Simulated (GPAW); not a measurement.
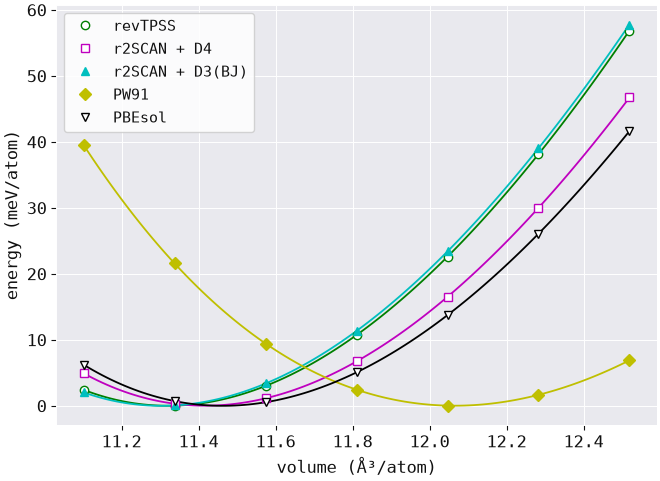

How it was computed, with GPAW 26.7.0: PAW DFT in plane waves, on a grid or in atomic orbitals, no spin polarisation; energies at scaled volumes of the given cell, shape and fractions fixed, counted from the fit's minimum, third-order Birch-Murnaghan fit. All runs: no spin polarisation.

- k mesh: 13×13×13
- occupations: Fermi–Dirac
- smearing width: 0.05 eV
- wave cutoff: 600 eV

Caption: Energy against volume, with one curve for each functional, for Cu (space group Fm-3m).

Settings that differ: revTPSS: potentials GPAW-PAW-data-sets-(gpaw-data-1.2.1); r2SCAN + D4: potentials GPAW-PAW-data-sets-(gpaw-data-1.2.1); r2SCAN + D3(BJ): potentials GPAW-PAW-data-sets-(gpaw-data-1.2.1); PW91: potentials PAW-data-sets-made-by gpaw-setup-for-the-functional; PBEsol: potentials PAW-data-sets-made-by gpaw-setup-for-the-functional.

The fitted equilibrium volumes, smallest first, are r2SCAN + D3(BJ) 11.303, revTPSS 11.320, r2SCAN + D4 11.417, PBEsol 11.463, PW91 12.065 Å³/atom. The fitted bulk moduli, smallest first, are PW91 138.9, PBEsol 164.1, r2SCAN + D4 170.2, r2SCAN + D3(BJ) 175.0, revTPSS 176.4 GPa.

Keep in mind: the fit and the printed pressures don't fully agree, or the minimum lies near the end of the range (revTPSS, r2SCAN + D4, r2SCAN + D3(BJ)).

Wall-clock times: PBEsol equation of state, 57 s; PW91 equation of state, 72 s; r2SCAN+D4 equation of state, 3.3 min; r2SCAN+D3(BJ) equation of state, 4 min; revTPSS equation of state, 4.1 min. They ran on one thread of various AMD EPYC and Arm Neoverse processors. Each time covers all that its run computed. The hosts were shared, so the times are rough.
